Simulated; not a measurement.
# S_O (+1) in a 72-atom cell of ZnO (P6_3mc)

Wanted: the geometry of S_O at charge +1 in ZnO (P6_3mc), and the states that it brings. We take a cell of 72 host atoms with 1 O taken out and 1 S put in.

Main program and level: unnamed code; plane-wave PAW DFT, r2SCAN; relaxation and single points of a defect supercell at fixed charge in a uniform background.

**1. Starting point**

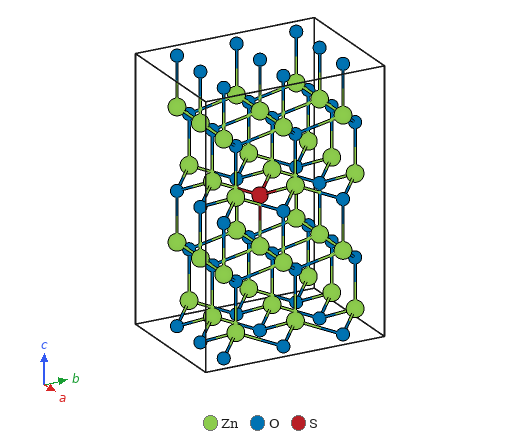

The cell as given, slightly off an axis (zinc green, oxygen blue, sulfur red). Some periodic images of atoms are drawn too.

The cell holds 72 atoms: 36 Zn, 35 O and 1 S. Its edges and angles: a = 9.705 Å, b = 9.705 Å, c = 10.424 Å, α = 90.0°, β = 90.0°, γ = 120.0°. It derives from ZnO (space group P6_3mc). Nearest the centre at fractional (0.556, 0.444, 0.440): S35 at 0.00 Å, Zn30 at 1.97 Å, Zn62 at 1.97 Å, Zn38 at 1.97 Å, Zn33 at 1.98 Å, O32 at 3.21 Å, O28 at 3.21 Å, O64 at 3.21 Å. The cell carries charge +1.

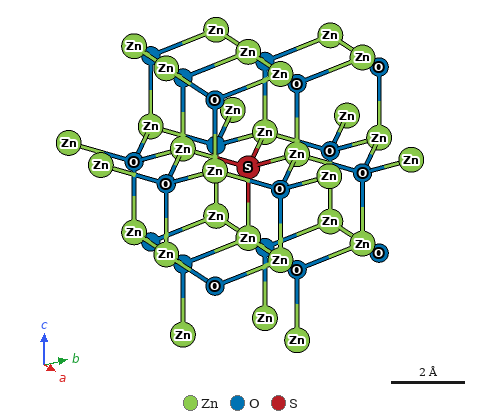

The atoms within 5 Å of the centre.

The host's dielectric constants go in as inputs: (5.30, 5.30, 5.34) for the electrons alone, (10.07, 10.07, 10.93) with the ions, from a response run on this crystal (DFPT, PBEsol) at that run's own cell.

The cell's shortest repeat is 9.7 Å.

Spin is on, and the cell's moment is fixed at 1 μB.

**2. Relaxation, r2SCAN**

Each atom starts 0.05 Å or so off its site in a random direction: a symmetric start keeps its symmetry, and would miss off-centre moves and Jahn–Teller distortions. Forces are taken at one point at (¼, ¼, ¼). The cell holds 1 electron fewer than the neutral one, with a uniform background that keeps it neutral on the whole. The electron count is odd, so at least one spin is unpaired; this run locks the moment at 1 μB.

The input, qp1_M1.relax/input.yaml:

```yaml
crystal:
  lattice:
    - [9.70468648, 0.0, 0.0]
    - [-4.85234324, 8.40450503, 0.0]
    - [0.0, 0.0, 10.424417]
  atoms:
    - { symbol: Zn, position: [0.22222222, 0.11111111, 0.25020876] }
    - { symbol: Zn, position: [0.11111111, 0.22222222, 0.00020876] }
    - { symbol: O, position: [0.22222222, 0.11111111, 0.43994624] }
    - { symbol: O, position: [0.11111111, 0.22222222, 0.18994624] }
    - { symbol: Zn, position: [0.22222222, 0.11111111, 0.75020876] }
    - { symbol: Zn, position: [0.11111111, 0.22222222, 0.50020876] }
    - { symbol: O, position: [0.22222222, 0.11111111, 0.93994624] }
    - { symbol: O, position: [0.11111111, 0.22222222, 0.68994624] }
    - { symbol: Zn, position: [0.22222222, 0.44444444, 0.25020876] }
    - { symbol: Zn, position: [0.11111111, 0.55555556, 0.00020876] }
    - { symbol: O, position: [0.22222222, 0.44444444, 0.43994624] }
    - { symbol: O, position: [0.11111111, 0.55555556, 0.18994624] }
    - { symbol: Zn, position: [0.22222222, 0.44444444, 0.75020876] }
    - { symbol: Zn, position: [0.11111111, 0.55555556, 0.50020876] }
    - { symbol: O, position: [0.22222222, 0.44444444, 0.93994624] }
    - { symbol: O, position: [0.11111111, 0.55555556, 0.68994624] }
    - { symbol: Zn, position: [0.22222222, 0.77777778, 0.25020876] }
    - { symbol: Zn, position: [0.11111111, 0.88888889, 0.00020876] }
    - { symbol: O, position: [0.22222222, 0.77777778, 0.43994624] }
    - { symbol: O, position: [0.11111111, 0.88888889, 0.18994624] }
    - { symbol: Zn, position: [0.22222222, 0.77777778, 0.75020876] }
    - { symbol: Zn, position: [0.11111111, 0.88888889, 0.50020876] }
    - { symbol: O, position: [0.22222222, 0.77777778, 0.93994624] }
    - { symbol: O, position: [0.11111111, 0.88888889, 0.68994624] }
    - { symbol: Zn, position: [0.55555556, 0.11111111, 0.25020876] }
    - { symbol: Zn, position: [0.44444444, 0.22222222, 0.00020876] }
    - { symbol: O, position: [0.55555556, 0.11111111, 0.43994624] }
    - { symbol: O, position: [0.44444444, 0.22222222, 0.18994624] }
    - { symbol: Zn, position: [0.55555556, 0.11111111, 0.75020876] }
    - { symbol: Zn, position: [0.44444444, 0.22222222, 0.50020876] }
    - { symbol: O, position: [0.55555556, 0.11111111, 0.93994624] }
    - { symbol: O, position: [0.44444444, 0.22222222, 0.68994624] }
    - { symbol: Zn, position: [0.55555556, 0.44444444, 0.25020876] }
    - { symbol: Zn, position: [0.44444444, 0.55555556, 0.00020876] }
    - { symbol: S, position: [0.55555556, 0.44444444, 0.43994624] }
    - { symbol: O, position: [0.44444444, 0.55555556, 0.18994624] }
    - { symbol: Zn, position: [0.55555556, 0.44444444, 0.75020876] }
    - { symbol: Zn, position: [0.44444444, 0.55555556, 0.50020876] }
    - { symbol: O, position: [0.55555556, 0.44444444, 0.93994624] }
    - { symbol: O, position: [0.44444444, 0.55555556, 0.68994624] }
    - { symbol: Zn, position: [0.55555556, 0.77777778, 0.25020876] }
    - { symbol: Zn, position: [0.44444444, 0.88888889, 0.00020876] }
    - { symbol: O, position: [0.55555556, 0.77777778, 0.43994624] }
    - { symbol: O, position: [0.44444444, 0.88888889, 0.18994624] }
    - { symbol: Zn, position: [0.55555556, 0.77777778, 0.75020876] }
    - { symbol: Zn, position: [0.44444444, 0.88888889, 0.50020876] }
    - { symbol: O, position: [0.55555556, 0.77777778, 0.93994624] }
    - { symbol: O, position: [0.44444444, 0.88888889, 0.68994624] }
    - { symbol: Zn, position: [0.88888889, 0.11111111, 0.25020876] }
    - { symbol: Zn, position: [0.77777778, 0.22222222, 0.00020876] }
    - { symbol: O, position: [0.88888889, 0.11111111, 0.43994624] }
    - { symbol: O, position: [0.77777778, 0.22222222, 0.18994624] }
    - { symbol: Zn, position: [0.88888889, 0.11111111, 0.75020876] }
    - { symbol: Zn, position: [0.77777778, 0.22222222, 0.50020876] }
    - { symbol: O, position: [0.88888889, 0.11111111, 0.93994624] }
    - { symbol: O, position: [0.77777778, 0.22222222, 0.68994624] }
    - { symbol: Zn, position: [0.88888889, 0.44444444, 0.25020876] }
    - { symbol: Zn, position: [0.77777778, 0.55555556, 0.00020876] }
    - { symbol: O, position: [0.88888889, 0.44444444, 0.43994624] }
    - { symbol: O, position: [0.77777778, 0.55555556, 0.18994624] }
    - { symbol: Zn, position: [0.88888889, 0.44444444, 0.75020876] }
    - { symbol: Zn, position: [0.77777778, 0.55555556, 0.50020876] }
    - { symbol: O, position: [0.88888889, 0.44444444, 0.93994624] }
    - { symbol: O, position: [0.77777778, 0.55555556, 0.68994624] }
    - { symbol: Zn, position: [0.88888889, 0.77777778, 0.25020876] }
    - { symbol: Zn, position: [0.77777778, 0.88888889, 0.00020876] }
    - { symbol: O, position: [0.88888889, 0.77777778, 0.43994624] }
    - { symbol: O, position: [0.77777778, 0.88888889, 0.18994624] }
    - { symbol: Zn, position: [0.88888889, 0.77777778, 0.75020876] }
    - { symbol: Zn, position: [0.77777778, 0.88888889, 0.50020876] }
    - { symbol: O, position: [0.88888889, 0.77777778, 0.93994624] }
    - { symbol: O, position: [0.77777778, 0.88888889, 0.68994624] }
  host:
    repeats: [3, 3, 2]
    atoms:
      - { symbol: Zn, position: [0.66666667, 0.33333333, 0.50041752] }
      - { symbol: Zn, position: [0.33333333, 0.66666667, 0.00041752] }
      - { symbol: O, position: [0.66666667, 0.33333333, 0.87989248] }
      - { symbol: O, position: [0.33333333, 0.66666667, 0.37989248] }
total_charge: 1
basis:
  ecutwfc: 500
  xc_grid: 2
hamiltonian:
  xc: r2scan
  pseudopotentials: { kind: paw, paw: { folder: soft_1 } }
kpoints:
  mp_grid: { grid: [1, 1, 1], shift: [0.25, 0.25, 0.25] }
magnetization:
  spin_polarized: true
  initial_magnetization: 1
  spin_locking: { lock_magnetization: hard }
scf:
  occupations: { method: fixed }
  max_iter: 80
output:
  forces: true
  charged_corrections:
    epsilon: [5.3, 5.3, 5.34]
    static_epsilon: [10.07, 10.07, 10.93]
    defect_position: [0.555556, 0.444444, 0.439946]
relax:
  f_tol: 0.02
  max_steps: 80
  random_displacement: { amplitude: 0.05, seed: 5578 }
checkpoint:
  write: "../qp1_M1.relax.run"
  compress: false
  write_wavefunctions: true
  write_every: 100000
```

Run with:

```console
$ dft run input.yaml --threads 4 --pin off --max-ram 15073MiB --backend cpu --events-out ev --progress --plain --runs-dir out
```

Numbers of over 12 decimals in the logs are rounded to 6 here.

What it wrote:

```text
[... repeated set-up lines and file paths are left out, and long positions are rounded to six places ...]
Warning: This run holds its total moment fixed (magnetization.spin_locking.lock_magnetization: hard) and mixes its density by anderson or broyden (scf.mixing.algorithm, typed or taken by auto). [...]
Engine: dft, aarch64-unknown-linux-gnu
Pseudopotentials: kind: paw
Pseudopotential: Zn, paw, valence charge 12, recommended cutoff 500 eV (meta_gga), soft_1/Zn.paw
Pseudopotential: O, paw, valence charge 6, recommended cutoff 500 eV (meta_gga), soft_1/O.paw
Pseudopotential: S, paw, valence charge 6, recommended cutoff 500 eV (meta_gga), soft_1/S.paw
Functional definition: r2SCAN
  parameter k0 = 0.174
  parameter k1 = 0.065
  parameter a1 = 4.9479
  exchange = r2scan_x(k0 = k0, k1 = k1, a1 = a1)
  correlation = r2scan_c
Crystal: 72 atoms, lattice volume = 850.248 Å³
Basis set: ecut = 500 eV, 21561 PW (Γ), exchange–correlation on 144×144×160 points (8 copies of the dense FFT grid, shifted against one another)
Bands: 396, of which v1, the nominal top of the filled ones, is band 324 counted from 1 (323 counted from 0)
Symmetry: 1 space group operations
k-points: 1
Non-local potential: Zn, projectors of the file, l = 0: 2, l = 1: 2, l = 2: 3, l = 3: 1
Non-local potential: O, projectors of the file, l = 0: 2, l = 1: 2, l = 2: 1
Non-local potential: S, projectors of the file, l = 0: 2, l = 1: 2, l = 2: 1
PAW form: soft (Blöchl's): semilocal exchange-correlation on the pseudo side does not see the compensation charge
PAW frozen core: Zn, regenerated for the run's functional (the file was generated under x = pbe(κ = 0.804, μ = 0.219515), c = pbe(β = 0.066725))
PAW frozen core: O, regenerated for the run's functional (the file was generated under x = pbe(κ = 0.804, μ = 0.219515), c = pbe(β = 0.066725))
PAW frozen core: S, regenerated for the run's functional (the file was generated under x = pbe(κ = 0.804, μ = 0.219515), c = pbe(β = 0.066725))
PAW one-centre angular grid: Zn, 590 points (default); XC on 160 Gauss nodes
PAW one-centre angular grid: O, 302 points (default); XC on 160 Gauss nodes
PAW one-centre angular grid: S, 302 points (default); XC on 160 Gauss nodes
Initial density: superposition of atomic densities (chi_scale 0.1, normalization cell, long waves kept (reshape's long-wave potential 0.38 eV rms))
Starting moments: Σ|m| = 1 μB on 72 of 72 sites
Initial wavefunctions: pseudopotential atomic-orbital guess
Functional: x = r2scan, c = r2scan; τ floored in thin density (d = 2e-4 eV/Å³)
SCF iter   1: F=—  HF=-140580.200201 eV  |F-HF|=—  |Δ(HF+E_count)|=         —  Δρ=6.51e-2 (↑6.34e-2 ↓6.51e-2)  dr2=7.79e1  dr2_τ=3.86e-1  dr2_m=4.75e-2  M=1.000 μB ∫|m|=1.061 μB  β_m=1.20  ethr=3.10e-3  ⟨swp⟩=5.0  Hψ=2890  notcnv=0  defer=138
preconditioner: auto → Resta (q_TF=auto, 2.607 Å⁻¹)  ε∞=5.8  [insulator: Δε(μ)=0.059 eV  Ē_g=14.815 eV  n_scr=242 (ndim 8)  ℏωp=32.4 eV  f_vac=0.000  ε∞_Penn≈5.8]
spin=Collinear: Resta preconditioning applied to the charge; magnetization (m = ρ↑ − ρ↓) channel mixes plain (no charge-response kernel on spin).
SCF iter   2: F=—  HF=-140562.880647 eV  |F-HF|=—  |Δ(HF+E_count)|=    1.73e1  Δρ=3.42e-2 (↑3.42e-2 ↓3.35e-2)  dr2=2.58e1  dr2_τ=8.96e-2  dr2_m=7.92e-3  M=1.000 μB ∫|m|=1.195 μB  β_m=1.20  ethr=3.10e-3  ⟨swp⟩=2.0  Hψ=1452  notcnv=0  defer=136  κ⁻¹=1.0e0(r=1)
SCF iter   3: F=—  HF=-140559.411976 eV  |F-HF|=—  |Δ(HF+E_count)|=    3.47e0  Δρ=9.20e-3 (↑9.03e-3 ↓9.20e-3)  dr2=3.38e0  dr2_τ=1.46e-2  dr2_m=4.75e-3  M=1.000 μB ∫|m|=1.249 μB  β_m=1.20  ethr=3.10e-3  ⟨swp⟩=2.5  Hψ=1337  notcnv=0  defer=139  κ⁻¹=1.8e-2(r=2)
SCF iter   4: F=—  HF=-140558.831583 eV  |F-HF|=—  |Δ(HF+E_count)|=   5.80e-1  Δρ=4.59e-3 (↑4.48e-3 ↓4.59e-3)  dr2=6.07e-1  dr2_τ=7.69e-3  dr2_m=4.00e-3  M=1.000 μB ∫|m|=1.229 μB  β_m=1.20  ethr=5.22e-4  ⟨swp⟩=2.0  Hψ=1360  notcnv=0  defer=140  κ⁻¹=9.8e-3(r=3)
SCF iter   5: F=—  HF=-140559.169522 eV  |F-HF|=—  |Δ(HF+E_count)|=   3.38e-1  Δρ=3.98e-3 (↑3.98e-3 ↓3.96e-3)  dr2=2.42e-1  dr2_τ=1.91e-3  dr2_m=2.74e-4  M=1.000 μB ∫|m|=1.243 μB  β_m=1.20  ethr=9.38e-5  ⟨swp⟩=2.0  Hψ=1342  notcnv=0  defer=141  κ⁻¹=1.1e-3(r=4)
SCF iter   6: F=—  HF=-140559.278860 eV  |F-HF|=—  |Δ(HF+E_count)|=   1.09e-1  Δρ=1.39e-3 (↑1.19e-3 ↓1.39e-3)  dr2=3.75e-2  dr2_τ=3.61e-4  dr2_m=1.06e-3  M=1.000 μB ∫|m|=1.238 μB  β_m=1.20  ethr=3.73e-5  ⟨swp⟩=2.0  Hψ=1346  notcnv=0  defer=141  κ⁻¹=4.8e-4(r=5)
SCF iter   7: F=—  HF=-140559.263815 eV  |F-HF|=—  |Δ(HF+E_count)|=   1.50e-2  Δρ=5.72e-4 (↑5.72e-4 ↓5.60e-4)  dr2=6.89e-3  dr2_τ=7.77e-5  dr2_m=4.89e-5  M=1.000 μB ∫|m|=1.236 μB  β_m=1.20  ethr=5.80e-6  ⟨swp⟩=2.0  Hψ=1240  notcnv=0  defer=141  κ⁻¹=1.3e-4(r=6)
SCF iter   8: F=—  HF=-140559.263098 eV  |F-HF|=—  |Δ(HF+E_count)|=   7.17e-4  Δρ=3.89e-4 (↑3.89e-4 ↓3.87e-4)  dr2=1.91e-3  dr2_τ=2.87e-5  dr2_m=1.12e-5  M=1.000 μB ∫|m|=1.236 μB  β_m=1.20  ethr=1.07e-6  ⟨swp⟩=2.0  Hψ=1239  notcnv=0  defer=141  κ⁻¹=2.6e-5(r=7)
SCF iter   9: F=—  HF=-140559.269894 eV  |F-HF|=—  |Δ(HF+E_count)|=   6.80e-3  Δρ=2.96e-4 (↑2.93e-4 ↓2.96e-4)  dr2=9.60e-4  dr2_τ=8.04e-6  dr2_m=3.72e-6  M=1.000 μB ∫|m|=1.236 μB  β_m=1.20  ethr=2.95e-7  ⟨swp⟩=2.5  Hψ=1456  notcnv=0  defer=141  κ⁻¹=7.4e-6(r=8)
[...]
relax step   6: F+E_penalty+E_count = -140562.75274285 eV  Δ(F+E_penalty+E_count) = -1.627e-3 eV  max|allowed force component| = 8.971e-3 eV/Å  Δτ_max = 0.0121 Å  (9 SCF iters, accepted)
NSCF: frozen V_eff on 1 k-points
the band table was solved once a step of the walk had ended and its energy, with any forces and stress, was formed, with the checks that follow a solve (3068 applications of the Hamiltonian). They found nothing against the state; [...]
iter 1 solved again at ethr=6.44e-12 eV; its pass at ethr=3.10e-3 eV (dr2=4.17e-8 eV) is discarded
SCF iter   1: F=—  HF=-140562.752743 eV  |F-HF|=—  |Δ(HF+E_count)|=         —  Δρ=1.39e-6 (↑1.39e-6 ↓1.39e-6)  dr2=4.16e-8  dr2_τ=4.49e-10  dr2_m=4.18e-10  M=1.000 μB ∫|m|=1.224 μB  β_m=1.20  ethr=6.44e-12  ⟨swp⟩=2.0  Hψ=2809  notcnv=0
SCF iter   2: F=-140562.752743 eV  HF=-140562.752743 eV  |F-HF|=3.26e-8  |Δ(HF+E_count)|=   3.51e-8  Δρ=1.05e-6 (↑1.03e-6 ↓1.05e-6)  dr2=2.63e-8  dr2_τ=1.84e-10  dr2_m=2.93e-11  M=1.000 μB ∫|m|=1.224 μB  ethr=6.42e-12  ⟨swp⟩=3.0  Hψ=1736  notcnv=0
SCF 7 converged in 2 iterations: F = -140562.752743 eV  dr2 = 2.63e-8
NSCF: frozen V_eff on 1 k-points
the band table was solved once a step of the walk had ended and its energy, with any forces and stress, was formed, with the checks that follow a solve (2238 applications of the Hamiltonian). They found nothing against the state; [...]
SCF converged after 2 iterations
Stability not checked: this state was not tested for a lower state beside it, because the mixer in use, unlike msr1, does not test its closes by its own steps (another_mixer; see scf.mixing.algorithm and scf.lower_state_search)
Magnetization: 1.0000 μB (324.0000 up, 323.0000 down)
Absolute magnetization: 1.2283 μB (∫|ρ↑−ρ↓|, with the PAW one-centre terms)
Spin contamination: 0.0010 ħ² per cell (⟨S²⟩ above its minimum at these occupations)
Per-site moments (μB) at R_I (Å): [(0.00474795, 0.811417), (0.00406836, 0.810224), (0.014955, 0.801675), [... 69 left out ...]
Free energy (F): -140562.752743 eV
Harris-Foulkes:  -140562.752743 eV  (|F-HF|=3.26e-8)
Internal energy: -140562.752743 eV  (E = F + TS)
E sigma→0 (E₀):  -140562.752743 eV
Fermi energy:    6.835113 (↑ 6.827152, ↓ 6.835113) eV
--- Per-component energies (eV) ---
  E_band       = 925.299651
  E_kinetic    = 11273.347392
  E_local      = -79962.478904  (includes V_loc(G=0)·N_el)
  E_nonlocal   = 31775.144697
  E_hartree    = 30197.062254
  E_xc         = -5054.832221
  E_vxc        = -5468.210841  (∫ρ·V_xc dr)
  E_paw        = -75443.879586  (= ΣΔE_a)
  E_vpaw       = -17407.035086  (= ΣTr[D̂ρ^β])
  E_aug_tail   = 0.011327  (compensation charges beyond the density's cutoff)
  E_vtau       = 320.398063  (kinetic-family band-sum trace: ∫τ·v_τ [+ j·A + Jᵃ·Aᵃ] dr)
  E_ewald      = -53339.325790
  E_core_change = -7.801913  (= ΣΔE_core)
  E_smearing   = -0.000000  (= −TS)
  E_closure    = -0.000000  (closes the sum)
  E_deformation_potential = 14.285150  (in the stress; not in F)
  Σ components = -140562.752743   (vs F -140562.752743, Δ=0.00e0)
--- Forces (eV/Å), atoms counted from 1 ---
  atom   1  Zn     0.00002433     0.00101734    -0.00171325
  atom   2  Zn    -0.00022953     0.00033986     0.00010728
  [... 25 atoms left out ...]
  atom  28  O     -0.00228120     0.00292804     0.00437977
  [... 1 atom left out ...]
  atom  30  Zn     0.00162734    -0.00426380    -0.00573186
  [... 1 atom left out ...]
  atom  32  O      0.00148872    -0.00103557     0.00406633
  atom  33  Zn     0.00463862    -0.00214946     0.00552057
  [... 1 atom left out ...]
  atom  35  S      0.00167865    -0.00100176    -0.00500411
  [... 2 atoms left out ...]
  atom  38  Zn    -0.00897933     0.00369066     0.00150826
  [... 1 atom left out ...]
  atom  40  O      0.00101388     0.00014010     0.00131079
  [... 19 atoms left out ...]
  atom  60  O     -0.00322656     0.00052516     0.00330727
  [... 1 atom left out ...]
  atom  62  Zn     0.00527998    -0.00055027    -0.00318487
  [... 1 atom left out ...]
  atom  64  O      0.00034549    -0.00008660     0.00312877
  [... 8 atoms left out ...]
  max |Σ_I F_I| component: 1.15e-2 eV/Å
--- Charged-cell corrections in eV (Makov–Payne, q = +1.000 e, ε = [10.070, 10.070, 10.930]) ---
  F (periodic)     = -140562.752743  (uncorrected; the corrections below are reported, never added to it)
  E_corr1          = +0.209311  (monopole, q²α_M/2ε̄L, of the cell on which ε is isotropic)
  F Makov-Payne    = -140562.543432  (F + E_corr1; no measured alignment; for a localised charge, not one spread in a band: unchecked)
  no potential alignment in this run, which stands beside a crystal: run the host's input off dft write-host-input, and read the two finished runs by dft place-levels (neither reads a slab, a wire or a sheet, whose cell leaves a vacuum)
--- Band table (eV) ---
  k-point 0 ↑: bands = ["-12.0442", "-11.9450", "-11.8928", "-11.8590", [... 388 left out ...] "17.5867", "17.6695", "17.8907", "17.9451"]
  k-point 0 ↓: bands = ["-12.0022", "-11.8926", "-11.8587", "-11.8162", [... 388 left out ...] "17.5979", "17.6802", "17.8976", "17.9485"]
--- Relaxed structure (6 steps of the walk, 6 accepted, 0 SCFs on fresh bases) ---
  F+E_penalty+E_count = -140562.75274285 eV   max|allowed force component| = 8.971e-3 eV/Å
  atoms:
    - { symbol: Zn, position: [0.223838, 0.112054, 0.249409] }
    - { symbol: Zn, position: [0.109687, 0.222147, 0.002462] }
    [... 25 atoms left out ...]
    - { symbol: O, position: [0.441838, 0.217408, 0.180819] }
    [... 1 atom left out ...]
    - { symbol: Zn, position: [0.430231, 0.196384, 0.510562] }
    [... 1 atom left out ...]
    - { symbol: O, position: [0.441830, 0.217491, 0.697411] }
    - { symbol: Zn, position: [0.555857, 0.444738, 0.220373] }
    [... 1 atom left out ...]
    - { symbol: S, position: [0.554719, 0.445557, 0.436694] }
    [... 2 atoms left out ...]
    - { symbol: Zn, position: [0.430097, 0.570368, 0.510874] }
    [... 1 atom left out ...]
    - { symbol: O, position: [0.441726, 0.558745, 0.697082] }
    [... 19 atoms left out ...]
    - { symbol: O, position: [0.783186, 0.558717, 0.180731] }
    [... 1 atom left out ...]
    - { symbol: Zn, position: [0.803887, 0.570247, 0.510325] }
    [... 1 atom left out ...]
    - { symbol: O, position: [0.782988, 0.558762, 0.697200] }
    [... 8 atoms left out ...]
```

Wall time 7.9 min (4 threads of Arm Neoverse V2, shared host); peak memory 5 GiB; 31 min of CPU time.

(Continued in part 2 of 2.)

[Logs are printed without paths, hosts, clocks, repeated set-up lines and the standing remarks that a program may print on its own settings, such as how far it seeks lower states.]

[Hosts, paths, dates, database ids (printed as entryN), source tags and the programs' standing remarks are cut or masked in the printed files.]

[A defect's name tells the site on which it was built; relaxed atoms can leave that site.]

[For some hosts the program warned that the k-mesh of the response run may be too coarse for force constants and the static dielectric constant; such warnings are not shown here.]
